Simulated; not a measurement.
# NbRu: single points about a listed cell, part 2 of 2

How do energy, forces, pressure and gap of NbRu change under moves of single atoms, random distortions, further strains and shifts, distortions that keep the symmetry, other functionals? Each case is one self-consistent run.

DFT PBEsol, scalar-relativistic, plane waves, PAW.

## (6) A distortion of lower symmetry

The change: strain xx, yy, zz, yz, xz, xy = -9.4, -2.4, +1.5, -3.5, +0.0, +0.0 %; atoms moved by 0.03 Å root mean square, at most 0.03 Å.

input.yaml

```yaml
crystal:
  lattice:
    - [2.71668, 0.0, 0.0]
    - [0.0, 2.92869, -0.10512]
    - [0.0, -0.1184352, 3.430362]
  atoms:
    - { symbol: Nb, position: [0.0, -0.009898744, 0.0012598758] }
    - { symbol: Ru, position: [0.5, 0.509898744, 0.4987401242] }
basis:
  ecutwfc: 420
kpoints:
  mp_grid: { grid: [14, 12, 10] }
hamiltonian:
  xc: pbesol
scf:
  occupations: { method: gaussian, width: 0.1 }
output:
  forces: true
  stress: true
  eigenvalues: true
```

The program printed (excerpt; [...] marks lines left out):

```text
Warning: RAYON_NUM_THREADS=1 ignored (pool sized by the plan → 1); use --threads N
[...]
Pseudopotentials: kind: paw
Pseudopotential: Nb, paw, valence charge 13, recommended cutoff 420 eV (normal), Nb.paw
Pseudopotential: Ru, paw, valence charge 16, recommended cutoff 420 eV (normal), Ru.paw
Functional definition: PBEsol
[...]
Crystal: 2 atoms, lattice volume = 27.259 Å³
Basis set: ecut = 420 eV, 541 PW (Γ), exchange–correlation on 40×40×48 points (8 copies of the dense FFT grid, shifted against one another)
Bands: 19, of which v1, the nominal top of the filled ones, is band 15 counted from 1 (14 counted from 0)
Symmetry: 2 space group operations
Space group: Pm (ITA 6), of the structure as read, at distance tolerance 3.0e-5 Å
k-points: 496 of 1680 (time reversal used)
[...]
SCF iter   1: F=—  HF=-10311.705450 eV  |F-HF|=—  |Δ(HF+E_count)|=         —  Δρ=8.80e-3  dr2=1.74e-2  ethr=1.77e-3  ⟨swp⟩=5.0  Hψ=39222  notcnv=0
[...]
SCF iter   6: F=-10311.699513 eV  HF=-10311.699513 eV  |F-HF|=5.31e-8  |Δ(HF+E_count)|=   8.62e-9  Δρ=1.25e-5  dr2=6.61e-8  ethr=3.45e-10  ⟨swp⟩=5.7  Hψ=41966  notcnv=0
[...]
SCF converged after 6 iterations
Free energy (F): -10311.699513 eV
[...]
E sigma→0 (E₀):  -10311.694644 eV
Entropy (-TS):   -0.009738 eV (-4.869 meV/atom)
Fermi energy:    24.154967 eV
[...]
--- Forces (eV/Å), atoms counted from 1 ---
  atom   1  Nb     0.00000000     0.54036719     0.05431654
  atom   2  Ru     0.00000000    -0.54042057    -0.05406244
[...]
--- Stress (GPa, compression-positive) ---
       57.064125       0.000000      -0.000000
        0.000000      36.300315      10.188815
       -0.000000      10.188818      37.117334
  P = ⅓ Tr σ = 43.4939 GPa (434.939 kbar)
--- Band table (eV; the first three rows and the last of 496) ---
  k-point 0: bands = ["-48.4041", "-30.6117", "-18.6132", "-18.3739", "-18.1805", "-6.6665", "-6.4011", "-6.0046", "16.5796", "17.5234", "18.0130", "21.1178", "22.1269", "23.7492", "23.9584", "26.6156", "28.6907", "29.2075", "29.6688"]
[...]
```

Run time: 12 s. Hardware: 1 thread of an x86-64 CPU, shared host; peak memory 0.6 GiB.

## (7) A change within the space group

What differs from the listed cell: strain xx, yy, zz, yz, xz, xy = +1.8, +1.8, -7.2, +0.0, +0.0, +0.0 %.

input.yaml

```yaml
crystal:
  lattice:
    - [3.05487, 0.0, 0.0]
    - [0.0, 3.05487, 0.0]
    - [0.0, 0.0, 3.1376202]
  atoms:
    - { symbol: Nb, position: [0.0, 0.0, 0.0] }
    - { symbol: Ru, position: [0.5, 0.5, 0.5] }
basis:
  ecutwfc: 420
kpoints:
  mp_grid: { grid: [14, 14, 12] }
hamiltonian:
  xc: pbesol
scf:
  occupations: { method: gaussian, width: 0.1 }
output:
  forces: true
  stress: true
  eigenvalues: true
  populations: true
```

The program printed (excerpt; [...] marks lines left out):

```text
Warning: RAYON_NUM_THREADS=1 ignored (pool sized by the plan → 1); use --threads N
[...]
[... 4 set-up lines as earlier in the session ...]
[...]
Crystal: 2 atoms, lattice volume = 29.281 Å³
Basis set: ecut = 420 eV, 595 PW (Γ), exchange–correlation on 48×48×48 points (8 copies of the dense FFT grid, shifted against one another)
Bands: 19, of which v1, the nominal top of the filled ones, is band 15 counted from 1 (14 counted from 0)
[... 1 set-up line as earlier in the session ...]
Space group: P4/mmm (ITA 123), of the structure as read, at distance tolerance 3.1e-5 Å
k-points: 252 of 2352
[...]
SCF iter   1: F=—  HF=-10312.195086 eV  |F-HF|=—  |Δ(HF+E_count)|=         —  Δρ=1.15e-2  dr2=4.34e-2  ethr=1.77e-3  ⟨swp⟩=5.0  Hψ=19869  notcnv=0
[...]
SCF converged after 6 iterations
Free energy (F): -10312.188064 eV
[...]
E sigma→0 (E₀):  -10312.182142 eV
Entropy (-TS):   -0.011844 eV (-5.922 meV/atom)
Fermi energy:    22.820567 eV
[...]
--- Forces (eV/Å), atoms counted from 1 ---
  atom   1  Nb    -0.00000000     0.00000000     0.00000000
  atom   2  Ru     0.00000000    -0.00000000     0.00000000
[...]
--- Stress (GPa, compression-positive) ---
       14.299717       0.000000       0.000000
        0.000000      14.299717       0.000000
        0.000000       0.000000      18.514709
  P = ⅓ Tr σ = 15.7047 GPa (157.047 kbar)
--- Band table (eV; the first three rows and the last of 252) ---
  k-point 0: bands = ["-50.3432", "-32.5295", "-20.3528", "-20.3503", "-20.3503", "-8.4520", "-8.3941", "-8.3941", "14.8658", "16.3444", "16.3958", "20.1868", "20.1868", "20.4410", "23.5353", "23.9364", "26.6717", "26.7291", "26.7291"]
[...]
--- Löwdin populations: 2 sites ---
  site symbol       q [e]
     0     Nb     12.8960
     1     Ru     15.9498
  spilling = 0.005316 (of n_electrons = 29.000000)
```

It took 6.1 s on 1 thread of an x86-64 CPU, shared host; peak memory 0.45 GiB.

Per atom:

| atom | Löwdin electrons |
| --- | --- |
| Nb1 | 12.90 |
| Ru2 | 15.95 |

The Löwdin counts miss 0.15 of the 29 electrons, which the atomic orbitals do not span, so they are no charges.

## (8) A single atom displaced

Against the listed cell: atom 1 (Nb) moved by 0.22 Å.

input.yaml

```yaml
crystal:
  lattice:
    - [3.0, 0.0, 0.0]
    - [0.0, 3.0, 0.0]
    - [0.0, 0.0, 3.38]
  atoms:
    - { symbol: Nb, position: [-0.01036, -0.03439, 0.0584378698] }
    - { symbol: Ru, position: [0.5, 0.5, 0.5] }
basis:
  ecutwfc: 420
kpoints:
  mp_grid: { grid: [12, 12, 12] }
hamiltonian:
  xc: pbesol
scf:
  occupations: { method: gaussian, width: 0.1 }
output:
  forces: true
  stress: true
  eigenvalues: true
```

The program printed (excerpt; [...] marks lines left out):

```text
Warning: RAYON_NUM_THREADS=1 ignored (pool sized by the plan → 1); use --threads N
[...]
[... 4 set-up lines as earlier in the session ...]
[...]
Crystal: 2 atoms, lattice volume = 30.420 Å³
Basis set: ecut = 420 eV, 595 PW (Γ), exchange–correlation on 48×48×48 points (8 copies of the dense FFT grid, shifted against one another)
Bands: 19, of which v1, the nominal top of the filled ones, is band 15 counted from 1 (14 counted from 0)
[... 1 set-up line as earlier in the session ...]
Space group: P1 (ITA 1), of the structure as read, at distance tolerance 3.1e-5 Å
k-points: 868 of 1728 (time reversal used)
[...]
SCF iter   1: F=—  HF=-10312.174916 eV  |F-HF|=—  |Δ(HF+E_count)|=         —  Δρ=7.54e-3  dr2=1.69e-2  ethr=1.77e-3  ⟨swp⟩=5.0  Hψ=67653  notcnv=0
[...]
SCF iter   7: F=-10312.172324 eV  HF=-10312.172324 eV  |F-HF|=1.34e-9  |Δ(HF+E_count)|=   4.06e-8  Δρ=3.08e-6  dr2=2.25e-9  ethr=3.45e-10  ⟨swp⟩=4.5  Hψ=56406  notcnv=0
[...]
SCF converged after 7 iterations
Free energy (F): -10312.172324 eV
[...]
E sigma→0 (E₀):  -10312.166956 eV
Entropy (-TS):   -0.010736 eV (-5.368 meV/atom)
Fermi energy:    21.519921 eV
[...]
--- Forces (eV/Å), atoms counted from 1 ---
  atom   1  Nb     0.17993151     0.57265271    -1.19297871
  atom   2  Ru    -0.17993647    -0.57266894     1.19301699
[...]
--- Stress (GPa, compression-positive) ---
        9.176262       0.163092      -0.443756
        0.163092       8.477481      -1.323162
       -0.443756      -1.323162       8.254118
  P = ⅓ Tr σ = 8.6360 GPa (86.360 kbar)
--- Band table (eV; the first three rows and the last of 868) ---
  k-point 0: bands = ["-51.2431", "-33.5549", "-21.2844", "-21.2321", "-21.2141", "-9.5730", "-9.3660", "-9.3653", "14.0627", "15.6566", "15.7396", "19.1778", "19.2721", "20.0531", "21.8652", "22.9092", "25.2952", "25.3703", "25.6886"]
[...]
```

It took 26 s on 1 thread of an x86-64 CPU, shared host; peak memory 0.81 GiB.

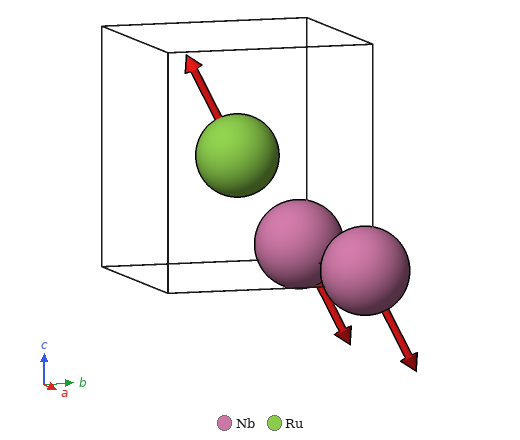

The distorted cell with the forces as red arrows; the longest stands for 1.34 eV/Å.

## (9) Another functional, on a distorted cell: LDA

The change: strain xx, yy, zz, yz, xz, xy = -4.2, -4.2, +4.8, +0.0, +0.0, +0.0 %.

input.yaml

```yaml
crystal:
  lattice:
    - [2.87337, 0.0, 0.0]
    - [0.0, 2.87337, 0.0]
    - [0.0, 0.0, 3.5415302]
  atoms:
    - { symbol: Nb, position: [0.0, 0.0, 0.0] }
    - { symbol: Ru, position: [0.5, 0.5, 0.5] }
basis:
  ecutwfc: 420
kpoints:
  mp_grid: { grid: [14, 14, 12] }
hamiltonian:
  xc: lda
scf:
  occupations: { method: gaussian, width: 0.1 }
output:
  forces: true
  stress: true
  eigenvalues: true
  populations: true
```

The program printed (excerpt; [...] marks lines left out):

```text
Warning: RAYON_NUM_THREADS=1 ignored (pool sized by the plan → 1); use --threads N
[...]
[... 3 set-up lines as earlier in the session ...]
Functional definition: SPW92
[...]
Crystal: 2 atoms, lattice volume = 29.240 Å³
Basis set: ecut = 420 eV, 575 PW (Γ)
Bands: 19, of which v1, the nominal top of the filled ones, is band 15 counted from 1 (14 counted from 0)
[... 2 set-up lines as earlier in the session ...]
k-points: 252 of 2352
[...]
SCF iter   1: F=—  HF=-10201.116466 eV  |F-HF|=—  |Δ(HF+E_count)|=         —  Δρ=8.19e-3  dr2=1.28e-2  ethr=1.77e-3  ⟨swp⟩=5.0  Hψ=19964  notcnv=0
[...]
SCF converged after 6 iterations
Free energy (F): -10201.115790 eV
[...]
E sigma→0 (E₀):  -10201.109058 eV
Entropy (-TS):   -0.013464 eV (-6.732 meV/atom)
Fermi energy:    22.060131 eV
[...]
--- Forces (eV/Å), atoms counted from 1 ---
  atom   1  Nb    -0.00000000     0.00000000     0.00000000
  atom   2  Ru     0.00000000     0.00000000     0.00000000
[...]
--- Stress (GPa, compression-positive) ---
       13.658154       0.000000       0.000000
        0.000000      13.658154       0.000000
        0.000000       0.000000       3.874967
  P = ⅓ Tr σ = 10.3971 GPa (103.971 kbar)
--- Band table (eV; the first three rows and the last of 252) ---
  k-point 0: bands = ["-50.2684", "-32.6918", "-20.4339", "-20.1982", "-20.1982", "-8.7695", "-8.3854", "-8.3854", "14.7669", "16.1252", "16.5970", "19.9705", "19.9705", "21.6849", "21.8959", "24.2243", "26.5187", "26.7946", "26.7946"]
[...]
--- Löwdin populations: 2 sites ---
  site symbol       q [e]
     0     Nb     12.8978
     1     Ru     15.9714
  spilling = 0.004510 (of n_electrons = 29.000000)
```

Run time: 5.3 s. Hardware: 1 thread of an x86-64 CPU, shared host; peak memory 0.45 GiB.

By site:

| atom | Löwdin electrons |
| --- | --- |
| Nb1 | 12.90 |
| Ru2 | 15.97 |

## (10) All points side by side

This closing draws on all 2 parts.

| step | case | energy (meV/atom) | pressure (GPa) | largest force (eV/Å) | gap on the mesh (eV) |
| --- | --- | --- | --- | --- | --- |
| 2 | a random distortion, cell strained | +0.0 | 51.6 | 3.10 | 0.00 |
| 3 | functional and cell changed: r2SCAN | n/a | -15.3 | 0.00 | 0.00 |
| 4 | a random distortion, cell strained | -309.9* | -19.5 | 0.07 | 0.00 |
| 5 | a change within the space group | -414.8* | -9.3 | 0.00 | 0.00 |
| 6 | a distortion of lower symmetry | -129.9* | 43.5 | 0.54 | 0.00 |
| 7 | a change within the space group | -373.7* | 15.7 | 0.00 | 0.00 |
| 8 | a single atom displaced | -366.1 | 8.6 | 1.34 | 0.00 |
| 9 | another functional, on a distorted cell: LDA | n/a | 10.4 | 0.00 | 0.00 |

Energies are counted from step 2, with the smearing taken to zero; a star marks another k mesh, which can shift energies by itself, so starred rows don't rank against the others. Other atoms or functionals have another zero of energy (n/a). A gap of 0.00 means none on the mesh at this level.

**Reading.** Among the distorted cells of the listed formula and level the largest force, 3.10 eV/Å, comes in step 2, shared by 2 atoms. The pressure is 51.6 GPa in the smallest cell and -19.5 GPa in the largest; between them shape and moved atoms count too. The distorted cells of the listed formula and level show no gap on the mesh.
